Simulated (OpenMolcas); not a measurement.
**Os⁵⁺ among point charges: CASSCF and CASPT2 levels and susceptibility**

How does a field of 6 point charges split the states of Os⁵⁺, and what χT follows?

Program: OpenMolcas 26.06. Level of theory: state-averaged CASSCF and CASPT2, spin-orbit coupling by RASSI with atomic mean-field integrals. These are calculated values, not measurements, unless marked.

### 1 The system

- Species: Os⁵⁺ (osmium, Z = 76, 71 electrons)
- Basis: ANO-RCC-VTZP [8s7p5d3f2g1h], 104 functions
- Scalar Hamiltonian: DKH2, point nucleus
- Inactive shells: 1s 2s 2p 3s 3p 3d 4s 4p 4d 4f 5s 5p
- Active space: 3 electrons in 5 orbitals (5d)
- Some configurations of this space: 5d³
- Orbitals: optimised for each spin and parity, averaged over all roots

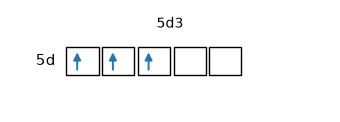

The shells outside the core, filled by Hund's rule for the drawing.

The ion sits among 6 point charges of -1.5 e arranged as an octahedron (Oh), 2.06 Å from the ion.

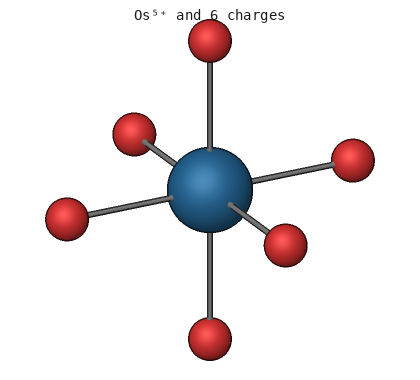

The ion and the point charges (red).

Each step is its own input file, run in one work folder so that later steps find the files of earlier ones. Labels, J, g values, rates, χT and fits are worked out afterwards by a script from the matrices that RASSI stores. The input lists half of the charges; inversion (Group=XYZ) makes the rest.

### 2 GATEWAY and SEWARD: basis and integrals

File a.inp:

```
&GATEWAY
Coord
1

Os 0.0 0.0 0.0
Basis=ANO-RCC-VTZP
Group=XYZ
NoMove
AngMom=0.0 0.0 0.0
AMFI
XField
3 Angstrom 0
2.060000 0.000000 0.000000 -1.500000
0.000000 2.060000 0.000000 -1.500000
0.000000 0.000000 2.060000 -1.500000
&SEWARD
```

Run with:

```
OMP_NUM_THREADS=1 MOLCAS_MEM=1689 MOLCAS_PROJECT=a pymolcas a.inp > a.log
```

Output:

```text
Basis set label: OS.ANO-RCC...8S7P5D3F2G1H.

      Electronic valence basis set:
      ------------------
      Associated Effective Charge  76.000000 au
      Associated Actual Charge     76.000000 au
      Nuclear Model: Point charge

      Shell  nPrim  nBasis  Cartesian Spherical Contaminant
         s      24       8        X
         p      21       7        X
         d      15       5                 X
         f      11       3                 X
         g       4       2                 X
         h       2       1                 X
                  Relativistic Douglas-Kroll-Hess integrals:
                    - DKH order of Hamiltonian: 2
                    - DKH order of Properties : 0
                  Atomic mean-field integrals
```

### 3 Reference wave functions, quartets of even parity, 10 roots

File a.inp:

```
&RASSCF
FileOrb=start.orb
Symmetry=1
Spin=4
nActEl=3 0 0
Inactive=15 19
Ras2=5 0
CIRoot=10 10 1
SDav=10
CIMx=300
Iter=120 100
PrWF=0.3
OrbListing=Nothing
MaxOrb=0
>>> COPY $Project.JobIph JOB001
```

start.orb holds the contracted functions of the basis, ordered by shell, or the orbitals of the step before.

Output:

```text
Wave function specifications:
      -----------------------------

      Number of closed shell electrons          68
      Number of electrons in active shells       3
      Max number of holes in RAS1 space          0
      Max nr of electrons in RAS3 space          0
      Number of inactive orbitals               34
      Number of active orbitals                  5
      Number of secondary orbitals              65
      Spin quantum number                      1.5
      State symmetry                             1
Orbital specifications:
      -----------------------

      Symmetry species                           1   2
                                                ag  au
      Frozen orbitals                            0   0
      Inactive orbitals                         15  19
      Active orbitals                            5   0
      RAS1 orbitals                              0   0
      RAS2 orbitals                              5   0
      RAS3 orbitals                              0   0
      Secondary orbitals                        31  34
      Deleted orbitals                           0   0
      Number of basis functions                 51  53
      Number of CSFs                            10
      Number of root(s) required                10
      Iter CI   SX   CI       RASSCF       Energy    max ROT     max BLB   max BLB  Level Ln srch  Step   QN
          iter iter root      energy       change     param      element    value   shift minimum  type update
 Nr of preliminary CI iterations:   1
      Total energies have been shifted. Add               -17000.00 au
        1   1   11    0  -243.41088310    0.00E+00   2.65E-01*  17  20 2  3.56E-01*  0.00   0.00    SX    NO
        2   1   11    0  -243.77857237   -3.68E-01* -2.41E-02   11  30 2 -2.30E-01*  0.03   0.00    SX    NO
        3   1   11    0  -243.79080027   -1.22E-02*  1.62E-02   13  39 2 -1.97E-01*  0.00   0.00    SX    NO
        4   1   11    0  -243.79699680   -6.20E-03*  1.59E-02   13  39 2  1.72E-01*  0.03   0.00    SX    NO
        5   1   11    0  -243.80146743   -4.47E-03*  7.01E-03   13  39 2 -1.50E-01*  0.00   0.53    LS   YES
        6   1    8    0  -243.81674704   -1.53E-02*  6.41E-04   13  32 2  8.51E-03*  0.00   1.06    QN   YES
        7   1    6    0  -243.81679323   -4.62E-05*  7.00E-05   19  25 2  1.49E-04*  0.00   0.99    QN   YES
        8   1    5    0  -243.81679325   -2.12E-08* -1.20E-05   15  41 2  1.46E-05   0.00   0.94    QN   YES
        9   1    3    0  -243.81679325   -5.71E-10   2.45E-07   11  30 2  2.13E-06   0.00   1.01    QN   YES
      Convergence after  9 iterations
       10   1    3    0  -243.81679325   -2.18E-11   2.45E-07   17  23 2  7.29E-08   0.00   1.01    QN   YES
      Natural orbitals and occupation numbers for root  1
      sym 1:   1.000000   1.000000   0.000000   1.000000  -0.000000
      Natural orbitals and occupation numbers for root  2
      sym 1:   0.004143   0.995857   0.004143   1.000000   0.995857
      Natural orbitals and occupation numbers for root  3
      sym 1:   1.000000   0.972181   0.972181   0.027819   0.027819
::    RASSCF root number  1 Total energy: -17243.86873066
::    RASSCF root number  2 Total energy: -17243.84097820
::    RASSCF root number  3 Total energy: -17243.84097820
::    RASSCF root number  4 Total energy: -17243.84097820
::    RASSCF root number  5 Total energy: -17243.82132277
::    RASSCF root number  6 Total energy: -17243.82132277
::    RASSCF root number  7 Total energy: -17243.82132277
::    RASSCF root number  8 Total energy: -17243.77076632
::    RASSCF root number  9 Total energy: -17243.77076632
::    RASSCF root number 10 Total energy: -17243.77076632
```

### 4 Reference wave functions, doublets of even parity, 40 roots

File a.inp:

```
&RASSCF
FileOrb=start.orb
Symmetry=1
Spin=2
nActEl=3 0 0
Inactive=15 19
Ras2=5 0
CIRoot=40 40 1
SDav=40
CIMx=300
Iter=120 100
PrWF=0.3
OrbListing=Nothing
MaxOrb=0
>>> COPY $Project.JobIph JOB002
```

Output:

```text
Wave function specifications:
      -----------------------------

      Number of closed shell electrons          68
      Number of electrons in active shells       3
      Max number of holes in RAS1 space          0
      Max nr of electrons in RAS3 space          0
      Number of inactive orbitals               34
      Number of active orbitals                  5
      Number of secondary orbitals              65
      Spin quantum number                      0.5
      State symmetry                             1
Orbital specifications:
      -----------------------

      Symmetry species                           1   2
                                                ag  au
      Frozen orbitals                            0   0
      Inactive orbitals                         15  19
      Active orbitals                            5   0
      RAS1 orbitals                              0   0
      RAS2 orbitals                              5   0
      RAS3 orbitals                              0   0
      Secondary orbitals                        31  34
      Deleted orbitals                           0   0
      Number of basis functions                 51  53
      Number of CSFs                            40
      Number of root(s) required                40
      Iter CI   SX   CI       RASSCF       Energy    max ROT     max BLB   max BLB  Level Ln srch  Step   QN
          iter iter root      energy       change     param      element    value   shift minimum  type update
 Nr of preliminary CI iterations:   1
      Total energies have been shifted. Add               -17000.00 au
        1   1    9    0  -243.72076979    0.00E+00  -1.03E-02   19  27 1 -6.44E-03*  0.00   0.00    SX    NO
        2   1    8    0  -243.72102473   -2.55E-04*  1.81E-03   19  23 2 -3.21E-03*  0.00   0.00    SX    NO
        3   1    7    0  -243.72103278   -8.05E-06*  5.83E-04   10  30 2 -2.44E-03*  0.00   0.00    SX    NO
        4   1    7    0  -243.72103386   -1.09E-06*  2.92E-04   10  30 2  2.20E-03*  0.00   0.00    SX    NO
        5   1    7    0  -243.72103456   -6.99E-07*  1.37E-04   14  39 2  1.98E-03*  0.00   0.53    LS   YES
        6   1    5    0  -243.72103727   -2.71E-06*  1.96E-05   19  23 2 -1.68E-05   0.00   1.00    QN   YES
        7   1    4    0  -243.72103727   -1.04E-09   3.31E-06    9  26 2 -3.14E-06   0.00   0.85    QN   YES
      Convergence after  7 iterations
        8   1    4    0  -243.72103727   -2.55E-11   3.31E-06   15  23 1  2.67E-07   0.00   0.85    QN   YES
      Natural orbitals and occupation numbers for root  1
      sym 1:   0.990550   0.915047   0.039582   0.980934   0.073888
      Natural orbitals and occupation numbers for root  2
      sym 1:   0.933804   1.009307   0.073888   0.943419   0.039582
      Natural orbitals and occupation numbers for root  3
      sym 1:   0.972487   0.904832   0.111908   0.969018   0.041755
::    RASSCF root number  1 Total energy: -17243.79138434
::    RASSCF root number  2 Total energy: -17243.79138434
::    RASSCF root number  3 Total energy: -17243.78859216
::    RASSCF root number  4 Total energy: -17243.78859216
::    RASSCF root number  5 Total energy: -17243.78859216
::    RASSCF root number  6 Total energy: -17243.77353529
::    RASSCF root number  7 Total energy: -17243.76974975
::    RASSCF root number  8 Total energy: -17243.76974975
::    RASSCF root number  9 Total energy: -17243.76974975
::    RASSCF root number 10 Total energy: -17243.76041048
::    RASSCF root number 11 Total energy: -17243.76041048
::    RASSCF root number 12 Total energy: -17243.76041048
::    RASSCF root number 13 Total energy: -17243.75736202
::    RASSCF root number 14 Total energy: -17243.75736202
::    RASSCF root number 15 Total energy: -17243.75736202
::    RASSCF root number 16 Total energy: -17243.74880115
::    RASSCF root number 17 Total energy: -17243.74880115
::    RASSCF root number 18 Total energy: -17243.74011922
::    RASSCF root number 19 Total energy: -17243.74011922
::    RASSCF root number 20 Total energy: -17243.74011922
::    RASSCF root number 21 Total energy: -17243.73021692
::    RASSCF root number 22 Total energy: -17243.73021692
::    RASSCF root number 23 Total energy: -17243.73021692
::    RASSCF root number 24 Total energy: -17243.72590459
::    RASSCF root number 25 Total energy: -17243.72590459
::    RASSCF root number 26 Total energy: -17243.72590459
::    RASSCF root number 27 Total energy: -17243.70802865
::    RASSCF root number 28 Total energy: -17243.70802865
::    RASSCF root number 29 Total energy: -17243.69226717
::    RASSCF root number 30 Total energy: -17243.68851463
```

### 5 State interaction with spin-orbit coupling

File a.inp:

```
&RASSI
NrOfJobIphs=2 10 40
1 2 3 4 5 6 7 8 9 10
1 2 3 4 5 6 7 8 9 10 11 12 13 14 15 16 17 18 19 20 21 22 23 24 25 26 27
28 29 30 31 32 33 34 35 36 37 38 39 40
IphNames
JOB001
JOB002
EJob
SpinOrbit
DIPRint=1.0
SOCoupling=1000.0
Subsets=2
Property=9
'ANGMOM' 1 'ANGMOM' 2 'ANGMOM' 3 'MLTPL  1' 1 'MLTPL  1' 2 'MLTPL  1' 3
'AMFI' 1 'AMFI' 2 'AMFI' 3
SOProperty=3
'ANGMOM' 1 'ANGMOM' 2 'ANGMOM' 3
```

Run with:

```
OMP_NUM_THREADS=1 MOLCAS_MEM=1689 MOLCAS_PROJECT=a pymolcas a.inp > a.log
```

Output:

```text
SPIN-FREE ENERGIES:
  (Shifted by EMIN (a.u.) =     -17243.8687306557)

 SF State       Relative EMIN(au)   Rel lowest level(eV)    D:o, cm**(-1)      L_eff

     1             0.0000000000        0.0000000000              0.0000         3.0
     2             0.0277524572        0.7551828335           6090.9603         3.0
     3             0.0277524572        0.7551828335           6090.9603         3.0
     4             0.0277524572        0.7551828335           6090.9603         3.0
     5             0.0474078839        1.2900342386          10404.8278         2.9
     6             0.0474078839        1.2900342386          10404.8278         2.9
     7             0.0474078839        1.2900342386          10404.8278         2.9
    11             0.0773463147        2.1047004428          16975.5539         4.0
    12             0.0773463147        2.1047004428          16975.5539         4.0
    13             0.0801384943        2.1806795218          17588.3665         4.0
    14             0.0801384943        2.1806795218          17588.3665         4.0
    15             0.0801384943        2.1806795218          17588.3665         4.0
    16             0.0951953610        2.5903977382          20892.9668         4.0
     8             0.0979643346        2.6657453465          21500.6862         1.2
     9             0.0979643346        2.6657453465          21500.6862         1.2
    10             0.0979643346        2.6657453465          21500.6862         1.2
    17             0.0989809094        2.6934077568          21723.7986         3.6
    18             0.0989809094        2.6934077568          21723.7986         3.6
    19             0.0989809094        2.6934077568          21723.7986         3.6
    20             0.1083201724        2.9475420503          23773.5299         4.6
    21             0.1083201724        2.9475420503          23773.5299         4.6
    22             0.1083201724        2.9475420503          23773.5299         4.6
    23             0.1113686363        3.0304949767          24442.5904         4.0
    24             0.1113686363        3.0304949767          24442.5904         4.0
    25             0.1113686363        3.0304949767          24442.5904         4.0
    26             0.1199295065        3.2634481236          26321.4842         3.8
    27             0.1199295065        3.2634481236          26321.4842         3.8
    28             0.1286114354        3.4996954439          28226.9474         3.2
    29             0.1286114354        3.4996954439          28226.9474         3.2
    30             0.1286114354        3.4996954439          28226.9474         3.2
    31             0.1385137325        3.7691506757          30400.2504         4.8
    32             0.1385137325        3.7691506757          30400.2504         4.8
    33             0.1385137325        3.7691506757          30400.2504         4.8
    34             0.1428260680        3.8864953029          31346.6986         3.2
    35             0.1428260680        3.8864953029          31346.6986         3.2
    36             0.1428260680        3.8864953029          31346.6986         3.2
    37             0.1607020092        4.3729244415          35270.0142         3.7
    38             0.1607020092        4.3729244415          35270.0142         3.7
    39             0.1764634902        4.8018161914          38729.2595         3.0
    40             0.1802160285        4.9039279602          39552.8464         3.0
Eigenvalues of complex Hamiltonian:
   -----------------------------------
  (Shifted by EMIN (a.u.) =     -17243.8687306557)

 SO State       Relative EMIN(au)   Rel lowest level(eV)    D:o, cm**(-1)     J-value

     1            -0.0342691708        0.0000000001              0.0000         1.7
     2            -0.0342691708        0.0000000000              0.0000         1.3
     3            -0.0342691708        0.0000000000              0.0000         1.3
     4            -0.0342691708        0.0000000001              0.0000         1.7
     5            -0.0025766420        0.8623976430           6955.7061         2.2
     6            -0.0025766420        0.8623976428           6955.7061         1.8
     7            -0.0025766420        0.8623976430           6955.7061         2.2
     8            -0.0025766420        0.8623976428           6955.7061         1.8
     9             0.0056648486        1.0866600279           8764.5042         2.1
    10             0.0056648486        1.0866600279           8764.5042         2.1
    11             0.0213967787        1.5147476524          12217.2637         3.0
    12             0.0213967787        1.5147476524          12217.2637         3.0
    13             0.0213967787        1.5147476525          12217.2637         2.7
    14             0.0213967787        1.5147476525          12217.2637         2.7
    15             0.0219709997        1.5303730041          12343.2907         2.8
    16             0.0219709997        1.5303730041          12343.2907         2.8
    17             0.0310521910        1.7774848072          14336.3818         2.7
    18             0.0310521910        1.7774848072          14336.3818         2.7
    19             0.0348370699        1.8804766076          15167.0667         3.3
    20             0.0348370699        1.8804766076          15167.0667         3.3
    21             0.0348370699        1.8804766077          15167.0667         2.8
    22             0.0348370699        1.8804766077          15167.0667         2.8
    23             0.0404716980        2.0338026489          16403.7246         2.9
    24             0.0404716980        2.0338026489          16403.7246         2.9
    25             0.0404716980        2.0338026490          16403.7246         3.3
    26             0.0404716980        2.0338026490          16403.7246         3.3
    27             0.0493093826        2.2742883004          18343.3722         3.1
    28             0.0493093826        2.2742883004          18343.3722         3.1
    29             0.0584221197        2.5222585074          20343.3868         2.1
    30             0.0584221197        2.5222585074          20343.3868         2.1
    31             0.0587741424        2.5318375335          20420.6469         2.4
    32             0.0587741424        2.5318375335          20420.6469         2.3
    33             0.0587741424        2.5318375336          20420.6469         2.7
    34             0.0587741424        2.5318375336          20420.6469         2.6
    35             0.0753926959        2.9840514114          24067.9978         3.0
    36             0.0753926959        2.9840514114          24067.9978         3.0
    37             0.0753926959        2.9840514116          24067.9978         3.2
    38             0.0753926959        2.9840514116          24067.9978         3.2
    39             0.0814673374        3.1493508294          25401.2275         2.6
    40             0.0814673374        3.1493508294          25401.2275         2.6
    41             0.0844304667        3.2299816833          26051.5592         3.1
Weights of the five most important spin-orbit-free states for each spin-orbit state.

 SO State  Total energy (au)           Spin-free states, spin, and weights
 -------------------------------------------------------------------------------------------------------
    1        -0.034269       1 1.5  0.4470    2 1.5  0.1497    3 1.5  0.0994    4 1.5  0.0808    7 1.5  0.0374
    2        -0.034269       1 1.5  0.4470    4 1.5  0.1366    3 1.5  0.1216    2 1.5  0.0716    5 1.5  0.0393
    3        -0.034269       1 1.5  0.4470    4 1.5  0.1388    3 1.5  0.1228    2 1.5  0.0682    5 1.5  0.0385
    4        -0.034269       1 1.5  0.4470    2 1.5  0.1503    3 1.5  0.0960    4 1.5  0.0835    7 1.5  0.0383
    5        -0.002577       4 1.5  0.2256    1 1.5  0.1983    7 1.5  0.1214    6 1.5  0.1200    3 1.5  0.1020
    6        -0.002577       1 1.5  0.1983    2 1.5  0.1917    3 1.5  0.1696    5 1.5  0.1438    6 1.5  0.0753
    7        -0.002577       4 1.5  0.2256    1 1.5  0.1983    7 1.5  0.1213    6 1.5  0.1202    3 1.5  0.1018
    8        -0.002577       1 1.5  0.1983    2 1.5  0.1919    3 1.5  0.1694    5 1.5  0.1438    6 1.5  0.0754
    9         0.005665       2 1.5  0.2218    3 1.5  0.2218    4 1.5  0.2218    7 1.5  0.0960    5 1.5  0.0960
   10         0.005665       2 1.5  0.2218    3 1.5  0.2218    4 1.5  0.2218    7 1.5  0.0960    5 1.5  0.0960
   11         0.021397       1 1.5  0.2338    4 1.5  0.2097    3 1.5  0.1116    7 1.5  0.1006    6 1.5  0.0971
   12         0.021397       1 1.5  0.2338    4 1.5  0.2097    3 1.5  0.1116    7 1.5  0.1006    6 1.5  0.0971
```

These steps took 12 s in all on 1 thread of Intel Xeon 6975P-C (Granite Rapids), shared host.

States without spin-orbit coupling:

| state | degeneracy | E (cm-1) | free-ion L (%) |
| --- | --- | --- | --- |
| 4A2 | 1 | 0 | F (100) |
| 4T2 | 3 | 6091 | F (100) |
| 4T1 | 3 | 10405 | F (95) |
| 2E | 2 | 16976 | G (73) |
| 2T1 | 3 | 17588 | G (60) |
| 2A1 | 1 | 20893 | G (100) |
| 4T1 | 3 | 21501 | P (95) |
| 2T2 | 3 | 21724 | G (66) |
| 2T2 | 3 | 23774 | H (68) |
| 2T1 | 3 | 24443 | H (53) |
| 2E | 2 | 26321 | H (52) |
| 2T1 | 3 | 28227 | P (54) |
| 2T1 | 3 | 30400 | H (80) |
| 2T2 | 3 | 31347 | D (65) |
| 2E | 2 | 35270 | D (43) |
| 2A2 | 1 | 38729 | F (100) |
| 2T2 | 3 | 39553 | F (95) |
| 2T1 | 3 | 42050 | F (93) |
| 2E | 2 | 59643 | D (98) |
| 2T2 | 3 | 61080 | D (96) |

With spin-orbit coupling:

```tsv
E (cm-1)	Degeneracy	Label	2S+1	g
0.0	4	Γ8	4	
6956	4	Γ8	4	
8765	2	Γ7	4	0.31 0.31 0.31
12217	4	Γ8	4	
12343	2	Γ6	4	2.86 2.86 2.86
14336	2	Γ7	4	2.21 2.21 2.21
15167	4	Γ8	4	
16404	4	Γ8	4	
18343	2	Γ6	4	4.08 4.08 4.08
20343	2	Γ6	2	1.73 1.73 1.73
20421	4	Γ8	4	
24068	4	Γ8	2	
25401	2	Γ6	2	0.92 0.92 0.92
26052	4	Γ8	2	
27630	2	Γ7	2	2.47 2.47 2.47
28079	4	Γ8	2	
28936	2	Γ6	2	3.14 3.14 3.14
29092	2	Γ7	4	2.57 2.57 2.57
29345	4	Γ8	4	
33356	2	Γ6	2	1.57 1.57 1.57
33709	4	Γ8	2	
34240	2	Γ7	2	3.57 3.57 3.57
34694	4	Γ8	2	
36358	4	Γ8	2
```

Principal g values are given for doublets only; a zero marks a field direction without first-order Zeeman splitting.

Powder χT (cm³ K/mol): 0.12 at 2 K, 0.12 at 5 K, 0.12 at 10 K, 0.12 at 20 K, 0.12 at 50 K, 0.13 at 100 K, 0.13 at 150 K, 0.14 at 200 K, 0.14 at 250 K, 0.15 at 300 K.

A ligand-field fit to the states below 45000 cm-1 gives 10Dq = 6232 cm-1, B = 902 cm-1 and C = 3754 cm-1 (C/B = 4.16), with a deviation of 80 cm-1.

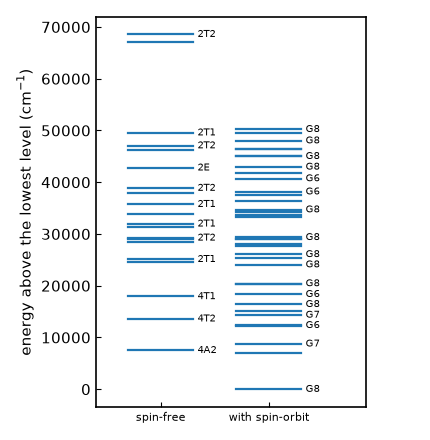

The states in the field without (left) and with (right) spin-orbit coupling.

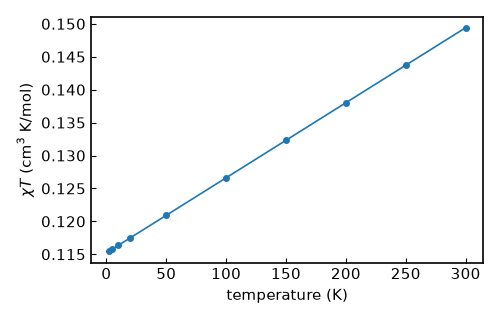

χT against temperature.

[end of part 1 of 2]
